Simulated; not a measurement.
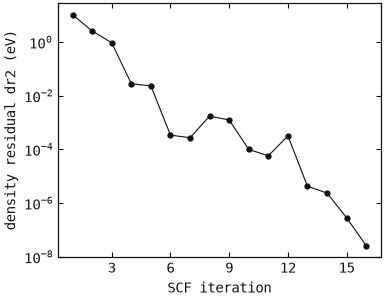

The plot shows the SCF iterations of a calculation: density residual dr2. dr2 is the charge part; the magnetisation has a residual of its own.

GdYH₄ (6 atoms in the cell), run with an electronic-structure code.

```
crystal:
  lattice:
    - [3.6628457392, 0.0, 0.0]
    - [0.0, 3.6628457392, 0.0]
    - [0.0, 0.0, 5.2205188929]
  atoms:
    - { symbol: Gd, position: [0.0, 0.0, 0.0], spin: 7.47 }
    - { symbol: H, position: [0.5, 0.0, 0.7459440579] }
    - { symbol: H, position: [0.0, 0.5, 0.2540559421] }
    - { symbol: H, position: [0.5, 0.0, 0.2540559421] }
    - { symbol: H, position: [0.0, 0.5, 0.7459440579] }
    - { symbol: "Y", position: [0.5, 0.5, 0.5] }
basis:
  ecutwfc: 420
  ecutrho_ratio: 2
kpoints:
  mp_grid: { grid: [8, 8, 6] }
hamiltonian:
  xc: pbesol
scf:
  occupations: { method: gaussian, width: 0.05 }
  lower_state_search: "off"
  max_iter: 60
output:
  forces: true
  eigenvalues: true
  stress: true
magnetization:
  spin_polarized: true
```

Run as:
```bash
dft run input.yaml --threads 8 --pin off --max-ram 14336MiB --backend cpu --events-out ev --progress --plain --runs-dir out
```

Question: Was self-consistency reached?

Answer: The run converged; it took 16 iterations. The residual falls unevenly and jumps up by a factor of two or more twice on the way down. The program keeps the magnetisation out of the quasi-Newton mixer until iteration 10 and then restarts the mixer with it.

Question: What is the residual at the start and at the end?

Answer: It starts near 10 and ends near 3 × 10⁻⁸ eV.

Question: Is anything amiss with this input?

Answer: The input holds an odd setting (a density cutoff under four times that of the waves). The SCF closed; whether the result suffers can't be told from this run alone.

Time and hardware: the run behind this (6 atoms in its input) took 4.5 s (wall time) on 8 threads of Arm Neoverse V2, with a peak memory of 0.59 GiB. The host was shared, so the time is rough. The program was a development build.
